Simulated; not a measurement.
## Run report: CH₇FOSi, geometry relaxation

The run: geometry relaxation of CH₇FOSi. Method and program: RKS PBE0-D4/def2-SVP.

The input holds or restrains some coordinates. Figures and captions count atoms from 1; the log counts them from 0 in places.

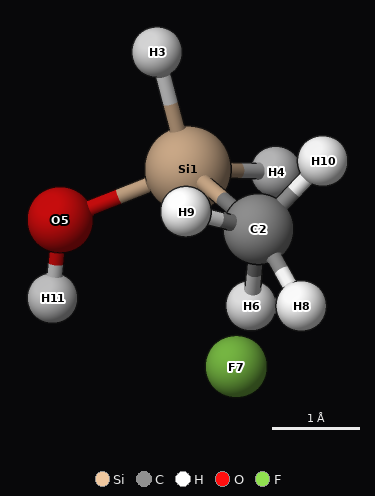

The starting structure (ball-and-stick view, seen at a tilt; atoms are numbered from 1 in the order of the input). Bond lengths as drawn: C–H 1.09 to 1.31 Å, C–Si 2.11 Å, H–O 0.96 Å, H–Si 1.45 to 1.46 Å and O–Si 1.61 Å.

The input:
```yaml
crystal:
  periodic: [false, false, false]
  atoms:
    - {symbol: Si, position_ang: [-0.564100, 0.684200, -0.438900]}
    - {symbol: C, position_ang: [0.287600, -1.220500, -0.133400]}
    - {symbol: H, position_ang: [-0.708800, 0.621700, -1.889600]}
    - {symbol: H, position_ang: [-1.827400, 0.771900, 0.258300]}
    - {symbol: O, position_ang: [0.521300, 1.864100, -0.335500]}
    - {symbol: H, position_ang: [0.191000, -0.460300, 0.925100]}
    - {symbol: F, position_ang: [0.016800, 0.423000, 1.824000]}
    - {symbol: H, position_ang: [0.626100, -1.880000, 0.680900]}
    - {symbol: H, position_ang: [1.136500, -1.150700, -0.807000]}
    - {symbol: H, position_ang: [-0.498600, -1.794700, -0.614900]}
    - {symbol: H, position_ang: [0.819700, 2.141400, 0.531000]}
basis:
  gaussian: {orbitals: def2-SVP}
hamiltonian: {xc: pbe0, dispersion: d4}
relax: {f_tol: 0.04, max_steps: 150, escape_saddle: false, constraints: [{distance: [0, 6]}, {distance: [1, 5]}, {distance: [0, 1]}, {distance: [5, 6]}]}
```

Run on 4 threads of Arm Neoverse V2, 23 GiB of memory available, shared host.

Launch command:
```bash
dft run in.yaml --threads 4 --pin off --events-out ev --progress --plain --max-ram 9574MiB
```

What the program printed:
```
Functional definition: PBE0
  name "PBE0"
  cite "Adamo & Barone, J. Chem. Phys. 110, 6158 (1999) doi:10.1063/1.478522"
  cite "Perdew, Burke & Ernzerhof, Phys. Rev. Lett. 77, 3865 (1996) doi:10.1103/PhysRevLett.77.3865"
  parent pbe
  parameter a = 0.25
  parameter kappa = 0.804
  parameter beta = 0.06672455060314922
  exchange = (1 - a)*pbe_x(kappa = kappa, mu = beta*pi^2/3) + a*exact_x
  correlation = pbe_c(beta = beta)
1000 factors; integrals over basis functions are off by at most 6.8e-4 eV
mean field evaluation 1: about -13768.8209 eV, gradient 6.1e1 eV
mean field evaluation 2: about -13762.9030 eV, gradient 8.4e1 eV
mean field evaluation 4: about -13775.7014 eV, gradient 2.6e0 eV
mean field evaluation 8: about -13775.7281 eV, gradient 4.9e-2 eV
mean field -13775.72809409 eV, -506.2486699339 hartree, gradient 7.6e-5 eV, S^2 0.000000; 0 other end points of the search recorded, 0 dependent functions left out
the calculation of the forces begins
reference -13775.72811900 eV, -506.2486708494 hartree; 22, 22 occupied and 73, 73 virtual orbitals, 1000 factors
relax step   1: F+E_penalty+E_count = -13775.87648181 eV  Δ(F+E_penalty+E_count) = +0.000e0 eV  max|allowed force component| = 1.093e0 eV/Å  Δτ_max = 0.0000 Å  (24 SCF iters, accepted)
  distance Si 0 - F 6 held at 2.350827 Å   reaction = +6.1025e-1 eV/Å
  distance C 1 - H 5 held at 1.306774 Å   reaction = -7.9416e-1 eV/Å
  distance Si 0 - C 1 held at 2.108698 Å   reaction = +1.0315e0 eV/Å
  distance H 5 - F 6 held at 1.272237 Å   reaction = +1.5287e0 eV/Å
these checks for a lower state are left out or cut short: starts, cluster_reference, orbital_swaps, neighbouring_geometries, increment
1000 factors; integrals over basis functions are off by at most 7.2e-4 eV
mean field evaluation 16: about -13775.8321 eV, gradient 7.6e-2 eV
mean field -13775.84179586 eV, -506.2528483968 hartree, gradient 1.1e-5 eV, S^2 0.000000; 0 other end points of the search recorded, 0 dependent functions left out
the calculation of the forces begins
reference -13775.84182092 eV, -506.2528493177 hartree; 22, 22 occupied and 73, 73 virtual orbitals, 1000 factors
relax step   2: F+E_penalty+E_count = -13775.99016853 eV  Δ(F+E_penalty+E_count) = -1.137e-1 eV  max|allowed force component| = 7.360e-1 eV/Å  Δτ_max = 0.1008 Å  (28 SCF iters, accepted)
  distance Si 0 - F 6 held at 2.350827 Å   reaction = +4.6245e-1 eV/Å
  distance C 1 - H 5 held at 1.306774 Å   reaction = -8.2773e-1 eV/Å
  distance Si 0 - C 1 held at 2.108698 Å   reaction = +8.7908e-1 eV/Å
  distance H 5 - F 6 held at 1.272237 Å   reaction = +1.4870e0 eV/Å
these checks for a lower state are left out or cut short: starts, cluster_reference, orbital_swaps, neighbouring_geometries, increment
1000 factors; integrals over basis functions are off by at most 7.3e-4 eV
mean field -13775.86839661 eV, -506.2538259564 hartree, gradient 1.2e-5 eV, S^2 0.000000; 0 other end points of the search recorded, 0 dependent functions left out
the calculation of the forces begins
reference -13775.86842167 eV, -506.2538268774 hartree; 22, 22 occupied and 73, 73 virtual orbitals, 1000 factors
relax step   3: F+E_penalty+E_count = -13776.01651019 eV  Δ(F+E_penalty+E_count) = -2.634e-2 eV  max|allowed force component| = 3.558e-1 eV/Å  Δτ_max = 0.0538 Å  (28 SCF iters, accepted)
  distance Si 0 - F 6 held at 2.350827 Å   reaction = +3.9913e-1 eV/Å
  distance C 1 - H 5 held at 1.306774 Å   reaction = -7.6347e-1 eV/Å
  distance Si 0 - C 1 held at 2.108698 Å   reaction = +7.2248e-1 eV/Å
  distance H 5 - F 6 held at 1.272237 Å   reaction = +1.4983e0 eV/Å
these checks for a lower state are left out or cut short: starts, cluster_reference, orbital_swaps, neighbouring_geometries, increment
1000 factors; integrals over basis functions are off by at most 7.3e-4 eV
mean field evaluation 32: about -13775.8885 eV, gradient 2.3e-5 eV
mean field -13775.88850738 eV, -506.2545650137 hartree, gradient 1.3e-5 eV, S^2 0.000000; 0 other end points of the search recorded, 0 dependent functions left out
the calculation of the forces begins
reference -13775.88853240 eV, -506.2545659329 hartree; 22, 22 occupied and 73, 73 virtual orbitals, 1000 factors
relax step   4: F+E_penalty+E_count = -13776.03663001 eV  Δ(F+E_penalty+E_count) = -2.012e-2 eV  max|allowed force component| = 2.467e-1 eV/Å  Δτ_max = 0.0723 Å  (28 SCF iters, accepted)
  distance Si 0 - F 6 held at 2.350827 Å   reaction = +3.2175e-1 eV/Å
  distance C 1 - H 5 held at 1.306774 Å   reaction = -6.8437e-1 eV/Å
  distance Si 0 - C 1 held at 2.108698 Å   reaction = +6.5415e-1 eV/Å
  distance H 5 - F 6 held at 1.272237 Å   reaction = +1.4621e0 eV/Å
these checks for a lower state are left out or cut short: starts, cluster_reference, orbital_swaps, neighbouring_geometries, increment
1000 factors; integrals over basis functions are off by at most 7.2e-4 eV
mean field -13775.89831405 eV, -506.2549254020 hartree, gradient 1.3e-5 eV, S^2 0.000000; 0 other end points of the search recorded, 0 dependent functions left out
the calculation of the forces begins
reference -13775.89833893 eV, -506.2549263166 hartree; 22, 22 occupied and 73, 73 virtual orbitals, 1000 factors
relax step   5: F+E_penalty+E_count = -13776.04651343 eV  Δ(F+E_penalty+E_count) = -9.883e-3 eV  max|allowed force component| = 2.804e-1 eV/Å  Δτ_max = 0.0780 Å  (28 SCF iters, accepted)
  distance Si 0 - F 6 held at 2.350827 Å   reaction = +2.3776e-1 eV/Å
  distance C 1 - H 5 held at 1.306774 Å   reaction = -6.3754e-1 eV/Å
  distance Si 0 - C 1 held at 2.108698 Å   reaction = +6.3885e-1 eV/Å
  distance H 5 - F 6 held at 1.272237 Å   reaction = +1.4031e0 eV/Å
these checks for a lower state are left out or cut short: starts, cluster_reference, orbital_swaps, neighbouring_geometries, increment
1000 factors; integrals over basis functions are off by at most 7.2e-4 eV
mean field -13775.89988881 eV, -506.2549832736 hartree, gradient 1.3e-5 eV, S^2 0.000000; 0 other end points of the search recorded, 0 dependent functions left out
the calculation of the forces begins
reference -13775.89991373 eV, -506.2549841893 hartree; 22, 22 occupied and 73, 73 virtual orbitals, 1000 factors
relax step   6: F+E_penalty+E_count = -13776.04826667 eV  Δ(F+E_penalty+E_count) = -1.753e-3 eV  max|allowed force component| = 8.752e-2 eV/Å  Δτ_max = 0.0206 Å  (29 SCF iters, accepted)
  distance Si 0 - F 6 held at 2.350827 Å   reaction = +2.1376e-1 eV/Å
  distance C 1 - H 5 held at 1.306774 Å   reaction = -6.2914e-1 eV/Å
  distance Si 0 - C 1 held at 2.108698 Å   reaction = +6.8339e-1 eV/Å
  distance H 5 - F 6 held at 1.272237 Å   reaction = +1.3974e0 eV/Å
these checks for a lower state are left out or cut short: starts, cluster_reference, orbital_swaps, neighbouring_geometries, increment
1000 factors; integrals over basis functions are off by at most 7.2e-4 eV
mean field -13775.90044053 eV, -506.2550035487 hartree, gradient 1.3e-5 eV, S^2 0.000000; 0 other end points of the search recorded, 0 dependent functions left out
the calculation of the forces begins
reference -13775.90046542 eV, -506.2550044634 hartree; 22, 22 occupied and 73, 73 virtual orbitals, 1000 factors
relax step   7: F+E_penalty+E_count = -13776.04879930 eV  Δ(F+E_penalty+E_count) = -5.326e-4 eV  max|allowed force component| = 3.233e-2 eV/Å  Δτ_max = 0.0124 Å  (30 SCF iters, accepted)
  distance Si 0 - F 6 held at 2.350827 Å   reaction = +2.1638e-1 eV/Å
  distance C 1 - H 5 held at 1.306774 Å   reaction = -6.3361e-1 eV/Å
  distance Si 0 - C 1 held at 2.108698 Å   reaction = +7.0245e-1 eV/Å
  distance H 5 - F 6 held at 1.272237 Å   reaction = +1.4088e0 eV/Å
1000 factors; integrals over basis functions are off by at most 7.2e-4 eV
mean field evaluation 64: about -13775.8930 eV, gradient 3.7e-1 eV
```

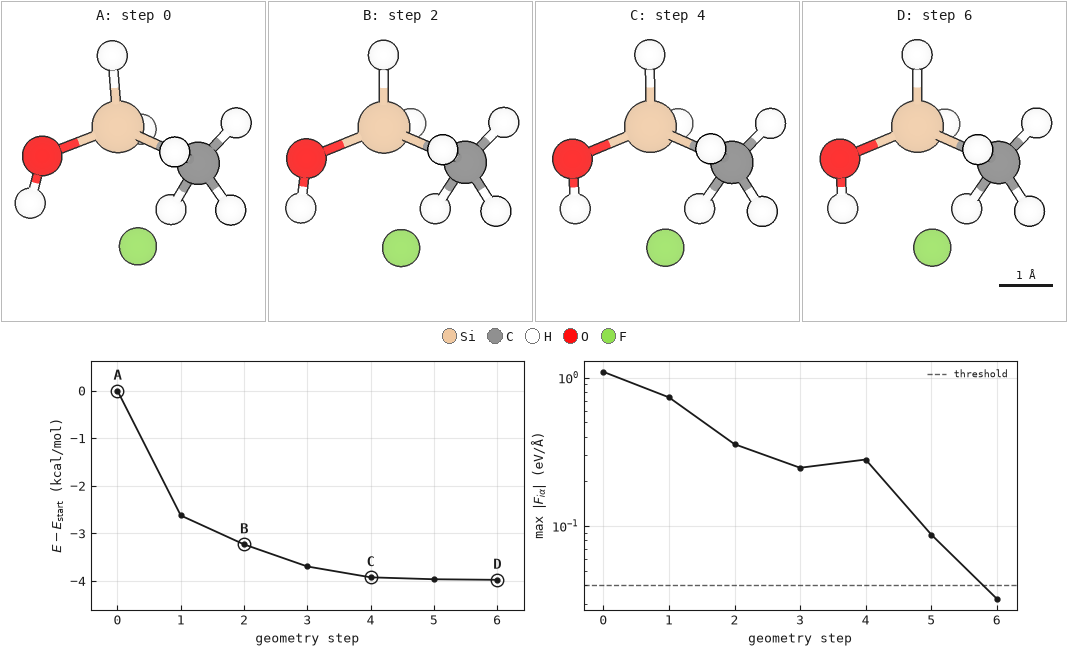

Frames of the restrained relaxation (ball-and-stick view, seen at a tilt) above the curves, on which the letters mark them (the first geometry is step 0 here and step 1 in the log).

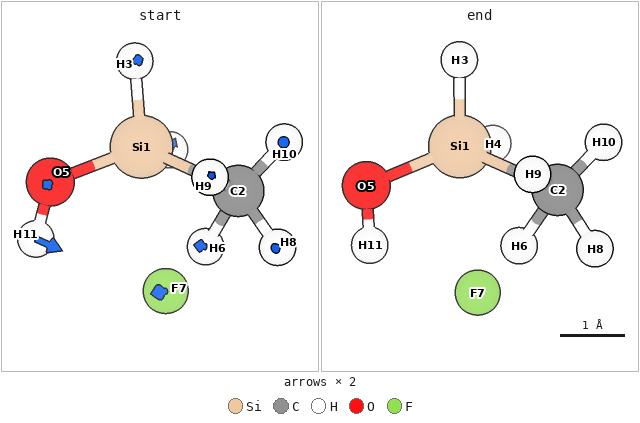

Before (left) and after (right) the restrained relaxation, at one scale (ball-and-stick view, seen at a tilt). The blue arrows give the displacements, magnified 2 times. The atom that moves furthest after the best rigid fit is H11 (0.25 Å). Largest moves by element: H 0.25 Å, F 0.18 Å, O 0.11 Å, Si 0.03 Å, C 0.02 Å. Among the contacts that change: Si1–O5 1.607 → 1.643 Å, Si1–H4 1.446 → 1.480 Å, Si1–H3 1.459 → 1.488 Å, O5–H11 0.957 → 0.974 Å. Among the angles that change: Si1–O5–H11 118.8° → 105.5°, H3–Si1–O5 99.3° → 105.2°, Si1–C2–H8 140.6° → 136.2°. Over 6 geometry steps the energy falls by 3.97 kcal/mol. Largest force component: 1.1 eV/Å at the start, 0.032 eV/Å at the end. (Atoms are counted from 1 in the order of the input.)

```
mean field -13775.90044053 eV, -506.2550035487 hartree, gradient 1.3e-5 eV, S^2 0.000000; 1 other end points of the search recorded, 0 dependent functions left out
the calculation of the forces begins
reference -13775.90046542 eV, -506.2550044634 hartree; 22, 22 occupied and 73, 73 virtual orbitals, 1000 factors
Total energy: -13776.04882419 eV, -506.2604565476 hartree
Atom 0 at    -0.545940     0.704350    -0.454556 Å, force     0.310485    -0.682056     0.308945 eV/Å
Atom 1 at     0.285080    -1.209500    -0.149285 Å, force    -0.273728     0.227788    -0.589905 eV/Å
Atom 2 at    -0.686867     0.530078    -1.925980 Å, force     0.006032     0.004227    -0.001552 eV/Å
Atom 3 at    -1.885291     0.724478     0.175492 Å, force    -0.001021     0.010678    -0.000236 eV/Å
Atom 4 at     0.512986     1.945986    -0.267821 Å, force     0.011751     0.012651     0.003044 eV/Å
Atom 5 at     0.272787    -0.389514     0.868128 Å, force    -0.130099     1.377578     1.493963 eV/Å
Atom 6 at     0.170924     0.497239     1.774703 Å, force     0.052018    -0.958822    -1.216362 eV/Å
Atom 7 at     0.593091    -1.816875     0.724098 Å, force     0.017492     0.005282    -0.004856 eV/Å
Atom 8 at     1.126555    -1.196908    -0.854018 Å, force     0.002211    -0.008900     0.006498 eV/Å
Atom 9 at    -0.575915    -1.749643    -0.571536 Å, force     0.000757     0.007888    -0.005083 eV/Å
Atom 10 at     0.732690     1.960408     0.680775 Å, force     0.004101     0.003685     0.005544 eV/Å
Dipole moment:    -0.050299    -0.547627    -0.299656 e Å
```

Trajectory as extended XYZ (Å, eV, eV/Å), 7 frames, from step=1 to step=7:
```
11
Properties=species:S:1:pos:R:3:forces:R:3 step=1 energy=-13775.87648
Si   -0.5641    0.6842   -0.4389    0.4182  -1.2664   0.9702
C     0.2876   -1.2205   -0.1334   -0.2258   0.3109  -0.6696
H    -0.7088    0.6217   -1.8896   -0.2029  -0.3991  -0.5448
H    -1.8274    0.7719    0.2583   -0.7219  -0.0494   0.1040
O     0.5213    1.8641   -0.3355    0.9171   1.0932  -0.2928
H     0.1910   -0.4603    0.9251   -0.3433   1.5974   1.6604
F     0.0168    0.4230    1.8240    0.3164  -1.0713  -1.5168
H     0.6261   -1.8800    0.6809   -0.0069   0.0508   0.3115
H     1.1365   -1.1507   -0.8070    0.3837   0.1344  -0.2904
H    -0.4986   -1.7947   -0.6149   -0.4778  -0.2247  -0.2007
H     0.8197    2.1414    0.5310   -0.0569  -0.1758   0.4688
11
Properties=species:S:1:pos:R:3:forces:R:3 step=2 energy=-13775.99017
Si   -0.5587    0.6983   -0.4286    0.3549  -1.1370   0.6038
C     0.2792   -1.2169   -0.1517   -0.2809   0.0959  -0.6708
H    -0.6854    0.5250   -1.8980   -0.0548   0.0061  -0.0587
H    -1.8903    0.7583    0.1964   -0.1467  -0.0028   0.0408
O     0.5203    1.9009   -0.2822    0.4657   0.7360  -0.3430
H     0.2170   -0.4409    0.8979   -0.1377   1.5592   1.6555
F     0.1148    0.4412    1.8090    0.0115  -1.0486  -1.4772
H     0.6093   -1.8431    0.6986    0.0085   0.0122   0.0723
H     1.1286   -1.1663   -0.8438    0.0459   0.0689  -0.0135
H    -0.5428   -1.7879   -0.6061   -0.0808   0.0255  -0.0014
H     0.8080    2.1314    0.6084   -0.1856  -0.3153   0.1923
11
Properties=species:S:1:pos:R:3:forces:R:3 step=3 energy=-13776.01651
Si   -0.5459    0.6978   -0.4368    0.1478  -0.8205   0.5569
C     0.2791   -1.2216   -0.1504   -0.2565   0.1674  -0.7046
H    -0.6905    0.5267   -1.9130    0.0556   0.0328   0.0737
H    -1.9000    0.7296    0.1724    0.0904   0.0081  -0.0018
O     0.5055    1.9382   -0.2701    0.3200   0.3558  -0.1403
H     0.2347   -0.4262    0.8856   -0.1283   1.5062   1.6569
F     0.1379    0.4538    1.7991    0.0226  -1.0195  -1.4501
H     0.6060   -1.8312    0.7165   -0.0042   0.0211  -0.0499
H     1.1260   -1.1746   -0.8511   -0.0473  -0.0331   0.0582
H    -0.5655   -1.7790   -0.5902    0.0765   0.0727   0.0480
H     0.8127    2.0867    0.6379   -0.2764  -0.2908  -0.0471
11
Properties=species:S:1:pos:R:3:forces:R:3 step=4 energy=-13776.03663
Si   -0.5466    0.6988   -0.4426    0.3158  -0.6079   0.4098
C     0.2818   -1.2187   -0.1534   -0.2828   0.1853  -0.6312
H    -0.6761    0.5234   -1.9206    0.0136   0.0401   0.0933
H    -1.9038    0.7215    0.1677    0.1497   0.0044  -0.0244
O     0.5058    1.9497   -0.2656    0.1079   0.0965   0.1143
H     0.2583   -0.4076    0.8710   -0.0783   1.4430   1.5906
F     0.1677    0.4721    1.7856   -0.0100  -0.9813  -1.3502
H     0.6007   -1.8184    0.7236   -0.0243  -0.0117  -0.0681
H     1.1262   -1.2003   -0.8594   -0.0978  -0.0015   0.0654
H    -0.5839   -1.7581   -0.5760    0.1223   0.0329   0.0472
H     0.7699    2.0378    0.6697   -0.2161  -0.1999  -0.2467
11
Properties=species:S:1:pos:R:3:forces:R:3 step=5 energy=-13776.04651
Si   -0.5411    0.7037   -0.4552    0.3121  -0.5559   0.3204
C     0.2799   -1.2143   -0.1489   -0.2394   0.2253  -0.6229
H    -0.6763    0.5313   -1.9295    0.0154   0.0069   0.0372
H    -1.8863    0.7195    0.1685    0.0435   0.0205  -0.0133
O     0.5126    1.9559   -0.2651   -0.0080  -0.1144   0.2597
H     0.2737   -0.3890    0.8642   -0.1366   1.3506   1.5217
F     0.1739    0.4942    1.7745    0.0480  -0.9433  -1.2369
H     0.6009   -1.8154    0.7249    0.0258   0.0198  -0.0277
H     1.1142   -1.1956   -0.8638   -0.0219  -0.0514   0.0367
H    -0.5841   -1.7623   -0.5590    0.0390   0.0644   0.0055
H     0.7329    1.9721    0.6895   -0.0780  -0.0225  -0.2804
11
Properties=species:S:1:pos:R:3:forces:R:3 step=6 energy=-13776.04827
Si   -0.5484    0.7025   -0.4559    0.3926  -0.6007   0.2988
C     0.2872   -1.2091   -0.1494   -0.2900   0.2258  -0.5894
H    -0.6864    0.5315   -1.9278    0.0001  -0.0078  -0.0025
H    -1.8890    0.7293    0.1711    0.0015  -0.0108   0.0066
O     0.5135    1.9429   -0.2649   -0.0054  -0.0052   0.0720
H     0.2733   -0.3878    0.8670   -0.1049   1.3788   1.4785
F     0.1712    0.4996    1.7729    0.0385  -0.9694  -1.1847
H     0.6044   -1.8118    0.7240   -0.0260  -0.0121  -0.0020
H     1.1260   -1.2061   -0.8577   -0.0168   0.0332  -0.0040
H    -0.5803   -1.7433   -0.5661    0.0233  -0.0332   0.0141
H     0.7285    1.9525    0.6871   -0.0129   0.0013  -0.0875
11
Properties=species:S:1:pos:R:3:forces:R:3 step=7 energy=-13776.04880
Si   -0.5459    0.7044   -0.4546    0.3105  -0.6821   0.3089
C     0.2851   -1.2095   -0.1493   -0.2737   0.2278  -0.5899
H    -0.6869    0.5301   -1.9260    0.0060   0.0042  -0.0016
H    -1.8853    0.7245    0.1755   -0.0010   0.0107  -0.0002
O     0.5130    1.9460   -0.2678    0.0118   0.0127   0.0030
H     0.2728   -0.3895    0.8681   -0.1301   1.3776   1.4940
F     0.1709    0.4972    1.7747    0.0520  -0.9588  -1.2164
H     0.5931   -1.8169    0.7241    0.0175   0.0053  -0.0049
H     1.1266   -1.1969   -0.8540    0.0022  -0.0089   0.0065
H    -0.5759   -1.7496   -0.5715    0.0008   0.0079  -0.0051
H     0.7327    1.9604    0.6808    0.0041   0.0037   0.0055
```

Key numbers:

| quantity | value |
| --- | --- |
| outcome | converged under the restraints of the input |
| total energy | −13776.0488 eV |
| mean-field energy | −13775.9005 eV |
| dispersion energy | −0.1484 eV |
| SCF solution under orbital rotations | stable |
| largest force (length of the vector) at the end, held atoms and coordinates included | 2.036 eV/Å |
| dipole moment | 3.01 D |
| wall time | 8.5 s (CPU time 28 s) |
| peak memory | 0.19 GiB |
